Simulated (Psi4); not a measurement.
**AsH3 (arsine) at B3LYP/6-31G(d) (Cartesian functions)**

Aim: the vertical ionisation energy of AsH3 (arsine) at B3LYP/6-31G* (Cartesian functions), from 2 runs. The job is set up through a Python script.

The calculation is run with Psi4 1.11.

1 further run of the same task is left out (set aside as unsound or not needed).

**Measured values to compare with.**

From NIST CCCBDB, for the gas: dipole moment 0.2 D.

How close the calculation comes is told below.

### Step 1. Starting point

AsH3: 4 atoms, total charge 0, spin state singlet. As SMILES, `[AsH3]`. The shape is that of a PBE0-D4/def2-TZVP optimisation.

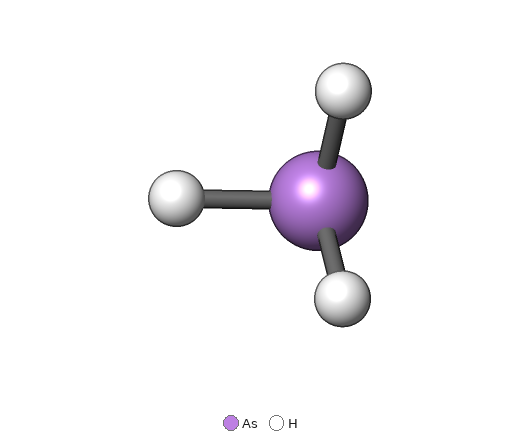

Viewed from a chosen angle; arsenic purple, hydrogen white.

### Step 2. Energy and gradient at B3LYP/6-31G(d) (Cartesian functions)

File ash3.xyz:

```xyz
4
AsH3
As    -0.215800     0.487600    -0.346000
H      0.349900     0.630300     1.059400
H     -1.068000    -0.705500     0.061100
H      0.933900    -0.412500    -0.774500
```

File job.py:

```python
import psi4

psi4.set_memory(1600000000)
psi4.set_num_threads(1)
psi4.core.set_output_file('psi4.out', False)

with open('ash3.xyz') as f:
    atoms = ''.join(f.readlines()[2:])
geom = psi4.geometry('0 1\n' + atoms + 'symmetry c1')

options = {'basis': '6-31G*', 'puream': False, 'e_convergence': 1e-09, 'd_convergence': 1e-08, 'scf_type': 'pk', 'dft_radial_points': 99, 'dft_spherical_points': 590}
psi4.set_options(options)

E, wfn = psi4.gradient('b3lyp', return_wfn=True)
psi4.oeprop(wfn, 'LOWDIN_CHARGES', 'MAYER_INDICES', 'WIBERG_LOWDIN_INDICES')
print('gradient / Eh bohr^-1')
print(E.np.round(6))
print(f'energy = {wfn.energy():.10f} Eh')
for k, v in sorted(psi4.core.scalar_variables().items()):
    print(f'{k:45s} {v:18.10f}')
```

Started as:

```bash
$ python job.py
```

psi4.out, cut to the lines that bear on the results:

```text
[...]
  Running in c1 symmetry.
[...]
  Nuclear repulsion =   35.153177936618192
[...]
  Multiplicity = 1
[...]
  Nalpha       = 18
  Nbeta        = 18
[...]
    Number of basis functions: 41
[...]
   @RKS iter   1: -2236.11281930606492   -1.90213e+00   6.87164e-02 ADIIS/DIIS
[...]
   @RKS iter   9: -2237.41897390786698   -5.45697e-12   7.42150e-09 DIIS
[...]
    Orbital Energies [Eh]
    ---------------------
    Doubly Occupied:
       1A   -425.864779     2A    -53.860100     3A    -48.151781
       4A    -48.151781     5A    -48.150473     6A     -7.006082
       7A     -5.063694     8A     -5.063694     9A     -5.058940
      10A     -1.633501    11A     -1.633501    12A     -1.629780
      13A     -1.629780    14A     -1.627474    15A     -0.639666
      16A     -0.367731    17A     -0.367728    18A     -0.277259
[...]
  @RKS Final Energy: -2237.41897390786698
   => Energetics <=
    Nuclear Repulsion Energy =             35.1531779366181922
    One-Electron Energy =               -3185.2663866960556334
    Two-Electron Energy =                 980.3617059092574664
    DFT Exchange-Correlation Energy =     -67.6674710576873366
    Empirical Dispersion Energy =           0.0000000000000000
    VV10 Nonlocal Energy =                  0.0000000000000000
    Total Energy =                      -2237.4189739078669845
[...]
 Multipole Moments:
 ------------------------------------------------------------------------------------
     Multipole            Electronic (a.u.)      Nuclear  (a.u.)        Total (a.u.)
 ------------------------------------------------------------------------------------
 L = 1.  Multiply by 2.5417464519 to convert [e a0] to [Debye]
 Dipole X            :         -0.7958248            0.8719188            0.0760940
 Dipole Y            :          1.7982057           -1.9702011           -0.1719954
 Dipole Z            :         -1.2759383            1.3979791            0.1220408
 Magnitude           :                                                    0.2242023
[...]
  -Total Gradient:
     Atom            X                  Y                   Z
    ------   -----------------  -----------------  -----------------
       1        0.002381491401    -0.005406097921     0.003837852191
       2       -0.001438751472    -0.000027085177    -0.003454025551
       3        0.001834490822     0.003059789990    -0.001153838624
       4       -0.002776983521     0.002373062239     0.000770071998
[...]
```

The script printed:

```text
Memory set to   1.490 GiB by Python driver.
  Threads set to 1 by Python driver.
gradient / Eh bohr^-1
[[ 2.381e-03 -5.406e-03  3.838e-03]
 [-1.439e-03 -2.700e-05 -3.454e-03]
 [ 1.834e-03  3.060e-03 -1.154e-03]
 [-2.777e-03  2.373e-03  7.700e-04]]
energy = -2237.4189739079 Eh
CURRENT ENERGY                                  -2237.4189739079
CURRENT REFERENCE ENERGY                        -2237.4189739079
DD SOLVATION ENERGY                                 0.0000000000
DFT FUNCTIONAL TOTAL ENERGY                     -2237.4189739079
DFT TOTAL ENERGY                                -2237.4189739079
DFT VV10 ENERGY                                     0.0000000000
DFT XC ENERGY                                     -67.6674710577
GRID ELECTRONS ALPHA                               18.0000000392
GRID ELECTRONS BETA                                18.0000000392
GRID ELECTRONS TOTAL                               36.0000000784
NUCLEAR REPULSION ENERGY                           35.1531779366
ONE-ELECTRON ENERGY                             -3185.2663866961
PCM POLARIZATION ENERGY                             0.0000000000
PE ENERGY                                           0.0000000000
SCF ITERATION ENERGY                            -2237.4189739079
SCF ITERATIONS                                      9.0000000000
SCF TOTAL ENERGY                                -2237.4189739079
TWO-ELECTRON ENERGY                               980.3617059093
XC GRID RADIAL POINTS                              99.0000000000
XC GRID SPHERICAL POINTS                          590.0000000000
XC GRID TOTAL POINTS                           223648.0000000000
```

Wall time 6.3 s (1 thread of Intel Xeon 6975P-C (Granite Rapids), shared host); peak memory 0.44 GiB.

### Step 3. The doublet cation at the same level

File job.py:

```python
import psi4

psi4.set_memory('1600 MB')
psi4.set_num_threads(1)
psi4.core.set_output_file('ash3.out', False)

m = psi4.geometry("""
1 2
As    -0.40780290     0.92143046    -0.65384524
H      0.66121517     1.19109438     2.00197586
H     -2.01822750    -1.33320178     0.11546227
H      1.76481523    -0.77951203    -1.46359288
units bohr
symmetry c1
no_reorient
no_com
""")

options = {'basis': '6-31G*', 'reference': 'uks', 'puream': False, 'e_convergence': 1e-09, 'd_convergence': 1e-08, 'scf_type': 'pk', 'dft_radial_points': 99, 'dft_spherical_points': 590, 'maxiter': 200}
psi4.set_options(options)

e_tot = psi4.gradient('b3lyp', molecule=m)
print('gradient / Eh bohr^-1')
print(e_tot.np.round(6))
for k, v in sorted(psi4.core.scalar_variables().items()):
    print(f'{k:45s} {v:18.10f}')
```

Started as:

```bash
$ python job.py
```

ash3.out, cut to the lines that bear on the results:

```text
[...]
  Running in c1 symmetry.
[...]
  Nuclear repulsion =   35.153177912119602
[...]
  Multiplicity = 2
[...]
  Nalpha       = 18
  Nbeta        = 17
[...]
    Number of basis functions: 41
[...]
   @UKS iter   1: -2235.95058035638476   -1.73989e+00   6.65584e-02 ADIIS/DIIS
[...]
   @UKS iter  10: -2237.03323492721711   -2.45564e-11   7.03921e-09 DIIS
[...]
   @S^2 Observed:                7.510409549E-01
[...]
  @UKS Final Energy: -2237.03323492721711
   => Energetics <=
    Nuclear Repulsion Energy =             35.1531779121196024
    One-Electron Energy =               -3173.4172589565823728
    Two-Electron Energy =                 968.6561993296091941
    DFT Exchange-Correlation Energy =     -67.4253532123632624
    Empirical Dispersion Energy =           0.0000000000000000
    VV10 Nonlocal Energy =                  0.0000000000000000
    Total Energy =                      -2237.0332349272171086
[...]
 Multipole Moments:
 ------------------------------------------------------------------------------------
     Multipole            Electronic (a.u.)      Nuclear  (a.u.)        Total (a.u.)
 ------------------------------------------------------------------------------------
 L = 1.  Multiply by 2.5417464519 to convert [e a0] to [Debye]
 Dipole X            :         12.7560494          -13.0496928           -0.2936434
 Dipole Y            :        -28.8221101           29.4855857            0.6634757
 Dipole Z            :         20.4522295          -20.9230477           -0.4708182
 Magnitude           :                                                    0.8649255
[...]
  -Total Gradient:
     Atom            X                  Y                   Z
    ------   -----------------  -----------------  -----------------
       1       -0.018877285397     0.042631425471    -0.030247047629
       2        0.003014701118    -0.023548833228    -0.001034001064
       3        0.019717530046    -0.007810565908     0.010721513237
       4       -0.003854707992    -0.011272369337     0.020559622013
[...]
```

On the terminal:

```text
Memory set to   1.490 GiB by Python driver.
  Threads set to 1 by Python driver.
gradient / Eh bohr^-1
[[-0.018877  0.042631 -0.030247]
 [ 0.003015 -0.023549 -0.001034]
 [ 0.019718 -0.007811  0.010722]
 [-0.003855 -0.011272  0.02056 ]]
CURRENT ENERGY                                  -2237.0332349272
CURRENT REFERENCE ENERGY                        -2237.0332349272
DD SOLVATION ENERGY                                 0.0000000000
DFT FUNCTIONAL TOTAL ENERGY                     -2237.0332349272
DFT TOTAL ENERGY                                -2237.0332349272
DFT VV10 ENERGY                                     0.0000000000
DFT XC ENERGY                                     -67.4253532124
GRID ELECTRONS ALPHA                               18.0000000418
GRID ELECTRONS BETA                                17.0000000213
GRID ELECTRONS TOTAL                               35.0000000630
NUCLEAR REPULSION ENERGY                           35.1531779121
ONE-ELECTRON ENERGY                             -3173.4172589566
PCM POLARIZATION ENERGY                             0.0000000000
PE ENERGY                                           0.0000000000
SCF ITERATION ENERGY                            -2237.0332349272
SCF ITERATIONS                                     10.0000000000
SCF TOTAL ENERGY                                -2237.0332349272
TWO-ELECTRON ENERGY                               968.6561993296
XC GRID RADIAL POINTS                              99.0000000000
XC GRID SPHERICAL POINTS                          590.0000000000
XC GRID TOTAL POINTS                           223648.0000000000
```

Wall time 9 s (1 thread of Intel Xeon 6975P-C (Granite Rapids), shared host); peak memory 0.44 GiB.

### Step 4. Results

Level: B3LYP/6-31G* (Cartesian functions).

```
                                          quantity           value
                        singlet AsH3: total energy  -2237.41897 Eh
                       singlet AsH3: dipole moment          0.57 D
                         singlet AsH3: HOMO energy        -7.54 eV
                         singlet AsH3: LUMO energy         0.67 eV
                       singlet AsH3: HOMO–LUMO gap         8.22 eV
            singlet AsH3: largest force on an atom      0.362 eV/Å
                      doublet cation: total energy  -2237.03323 Eh
doublet cation: HOMO energy (highest over α and β)       -16.70 eV
 doublet cation: LUMO energy (lowest over α and β)       -13.45 eV
                              doublet cation: ⟨S²⟩           0.751
          doublet cation: largest force on an atom      2.858 eV/Å
vertical ionisation energy (to the doublet cation)       10.496 eV
```

What this shows: Removing an electron at fixed nuclei costs 10.50 eV (1013 kJ/mol). The largest force (singlet AsH3) is 0.36 eV/Å: the shape isn't a stationary point for this species at this level. −ε(HOMO) before ionisation, 7.54 eV, is 2.95 eV below this ionisation energy. At B3LYP/6-31G*: Experiment gives 0.20 D for the dipole moment (NIST CCCBDB), so the computed value is 0.37 D (185 %) too high.
